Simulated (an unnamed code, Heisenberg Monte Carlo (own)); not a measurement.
# MnCoP: the spin model worked by hand

Given the computed couplings of MnCoP, work out by hand what they imply, and check the program's own numbers.

Program: the unnamed code. Level of theory: PBEsol; plane-wave spin-polarised DFT, collinear, default PAW files, exchange couplings from one run's states. Results are calculated unless marked as measured.

In doubt: couplings from runs with rigid moments are approximate, which bears on exchange couplings and what follows from them.

### 1. Set-up

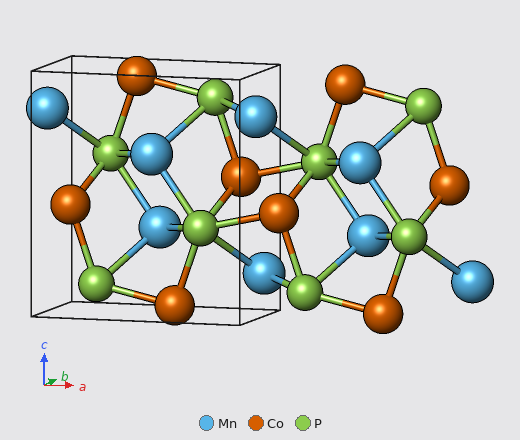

Start, viewed slightly off an axis; manganese blue, cobalt orange, phosphorus green. 2×1×1 cells are drawn.

### 2. What the run gave

File input.yaml:

```yaml
crystal:
  lattice:
    - [5.96, 0.0, 0.0]
    - [0.0, 3.49, 0.0]
    - [0.0, 0.0, 6.717]
  atoms:
    - { symbol: Mn, position: [0.0288, 0.25, 0.835], spin: 2.7 }
    - { symbol: Mn, position: [0.4712, 0.75, 0.335], spin: 2.7 }
    - { symbol: Mn, position: [0.5288, 0.25, 0.665], spin: 2.7 }
    - { symbol: Mn, position: [0.9712, 0.75, 0.165], spin: 2.7 }
    - { symbol: Co, position: [0.1394, 0.25, 0.4463] }
    - { symbol: Co, position: [0.3606, 0.75, 0.9463] }
    - { symbol: Co, position: [0.6394, 0.25, 0.0537] }
    - { symbol: Co, position: [0.8606, 0.75, 0.5537] }
    - { symbol: P, position: [0.7642, 0.25, 0.3723] }
    - { symbol: P, position: [0.7358, 0.75, 0.8723] }
    - { symbol: P, position: [0.2642, 0.25, 0.1277] }
    - { symbol: P, position: [0.2358, 0.75, 0.6277] }
magnetization:
  spin_polarized: true
kpoints:
  mp_grid: { grid: [8, 14, 8] }
  band_path:
    path:
      - [0.0, 0.0, 0.0]
      - [0.5, 0.0, 0.0]
      - [0.5, 0.5, 0.0]
      - [0.0, 0.5, 0.0]
      - [0.0, 0.0, 0.0]
      - [0.0, 0.0, 0.5]
      - [0.5, 0.0, 0.5]
    npoints: 11
hamiltonian:
  xc: pbesol
scf:
  occupations: { method: fermi_dirac, width: 0.05 }
  lower_state_search: "off"
output:
  write_bands: true
  eigenstates:
    nscf_kmesh: { grid: [10, 16, 8] }
    top_band: c148
    exchange_couplings: { magnetic: [{ species: Mn }] }
checkpoint:
  read: ground.run
```

Run with:

```sh
$ dft run input.yaml --threads 8 --pin off --max-ram 16384MiB --backend cpu --events-out ev --progress --plain --runs-dir out
```

Numbers of over 12 decimals in the logs are rounded to 6 here.

Output:

```text
[...]
k-point 0 ↑: bands = [... 70 lower, 15.7150, 15.8356, 15.9107, 16.0246, 16.0605, 16.1495, 16.2474, 16.3316, ... 18 higher]
  k-point 1 ↑: bands = [... 70 lower, 15.7171, 15.8587, 15.8751, 16.0031, 16.0366, 16.1548, 16.2447, 16.2974, ... 18 higher]
  k-point 2 ↑: bands = [... 70 lower, 15.7425, 15.7528, 15.9410, 15.9518, 15.9654, 16.1438, 16.2505, 16.2865, ... 18 higher]
  k-point 199 ↓: bands = [... 70 lower, 17.3790, 17.3790, 17.9949, 17.9949, 17.9949, 17.9949, 18.3499, 18.3499, ... 18 higher]
[key lines of the parts left out:]
SCF converged after 3 iterations
Magnetization: 12.0141 μB (80.0071 up, 67.9929 down)
Free energy (F): -38815.142751 eV
Fermi energy:    16.859741 eV
```

The job ended after 13 min (8 threads of Arm Neoverse N1, shared host; peak memory 8.3 GiB).

No rotation is typed; constrained moments failed or did not fit here, and the run fell back to rigid ones.

This run about the ferromagnetic state, at rigid moments, gave the couplings below. The convention is E = −Σ J_ij e_i·e_j over ordered pairs of unit vectors, so every pair counts twice and J > 0 favours parallel moments. The Mn atoms that carry the moments see the same couplings, so one of them stands for all; s is +1 for neighbours whose moment is parallel in this state and −1 for opposed ones.

```csv
distance (Å),neighbours z,s,J (meV)
2.84,2,+1,14.1
3.19,2,+1,7.63
3.49,2,+1,10.2
4.61,4,+1,2.23
4.73,4,+1,1.25
4.84,2,+1,13.4
5.04,4,+1,3.3
5.70,2,+1,-0.508
5.96,2,+1,-0.041
6.29,2,+1,-0.00095
6.32,2,+1,-1.1
6.72,2,+1,-1.4
```

Shells beyond 6.72 Å are left out: from this cut on the running sum stays, over the next shells, within 2.5 % of the sum out to 9.4 Å, so closeness to the program's value is partly built in; the exercise shows the formula.

### 3. The molecular field

In mean field each spin sees h = 2 J₀ m along its own direction, with J₀ = Σ z s J (the 2 comes from counting each pair twice). For classical unit spins m = coth x − 1/x with x = h/k_BT, which is x/3 for small x, so order sets in at k_BT = 2 J₀/3.

| distance (Å) | z × s × J | term (meV) | running J₀ (meV) | 2 J₀/3k_B (K) |
| --- | --- | --- | --- | --- |
| 2.84 | 2 × (+1) × (14.1) | 28.2 | 28.2 | 218 |
| 3.19 | 2 × (+1) × (7.63) | 15.3 | 43.5 | 336 |
| 3.49 | 2 × (+1) × (10.2) | 20.4 | 63.9 | 494 |
| 4.61 | 4 × (+1) × (2.23) | 8.92 | 72.8 | 563 |
| 4.73 | 4 × (+1) × (1.25) | 5 | 77.8 | 602 |
| 4.84 | 2 × (+1) × (13.4) | 26.8 | 105 | 809 |
| 5.04 | 4 × (+1) × (3.3) | 13.2 | 118 | 911 |
| 5.70 | 2 × (+1) × (-0.508) | -1.02 | 117 | 903 |
| 5.96 | 2 × (+1) × (-0.041) | -0.082 | 117 | 903 |
| 6.29 | 2 × (+1) × (-0.00095) | -0.0019 | 117 | 903 |
| 6.32 | 2 × (+1) × (-1.1) | -2.2 | 114 | 886 |
| 6.72 | 2 × (+1) × (-1.4) | -2.8 | 112 | 864 |

With k_B = 0.08617 meV/K: T = 2 × 111.7 / (3 × 0.08617) = 864 K. The program, summing all shells, gives 863 K.

### 4. Energies of other orders

The energy of a collinear order is −Σ z s J a spin, with the signs s of that order. Summed by program over every pair out to 9.4 Å, against the free energies of self-consistent runs at a smearing of 0.05 eV (meV a magnetic atom, above «ferro ++++++++»; q in fractions of the reciprocal vectors of the smallest cell):

| typed order | from the couplings | self-consistent | largest moment (μB) |
| --- | --- | --- | --- |
| antiferro q=(0,1/2,1/2) +−+−+−+−+−−+−++− | 119 | 145 | 2.70 |

### 5. Results

| Item | Value |
| --- | --- |
| J₀ from the table | 112 meV |
| mean-field temperature by hand | 864 K |
| mean-field temperature of the program | 863 K |

In words: The table gives J₀ = 112 meV and a mean-field temperature of 864 K, 0.17 % from the program's value. Summed by distance, the neighbours at 2.84 Å support the order most, with 28.2 meV. The negative terms, 5 of 12, work against the order and lower J₀ by 6.10 meV together. The couplings miss the energies of the other orders by up to 18 %; leaving out the last 1 Å of pairs moves the sums by up to 1.48 meV. Fluctuations lower the estimate: 631 K by Tyablikov, 636 K by Monte Carlo (own code), smoothed heat-capacity peak and 704 K by its susceptibility peak, against 863 K in mean field.

To bear in mind: In sibling runs with other settings (the functional; 1 of 1 at rigid moments) this order has 805 K in mean field. This exercise is set only for crystals whose listed pairs give the program's mean-field value within 4 %, so that agreement is no test of the method. Temperatures are for classical spins of fixed length. Couplings at rigid moments can miss size and sign. The cell is a database entry; whether it is the phase that this substance takes at low temperature was not checked, so the results belong to this structure alone. The program's own search for lower states was off in the run that this rests on.

[Logs and program files are shortened in this print: banners, set-up blocks, solver, clock and traceback lines can be left out without a mark of their own.]

[Logs are printed without paths, hosts, clocks, repeated set-up lines and the standing remarks that a program may print on its own settings, such as how far it seeks lower states.]

[Hosts, paths, dates, database ids (printed as entryN), source tags and the programs' standing remarks are cut or masked in the printed files.]

[Where a cell is said to come from a database of computed structures, the database is the Materials Project.]
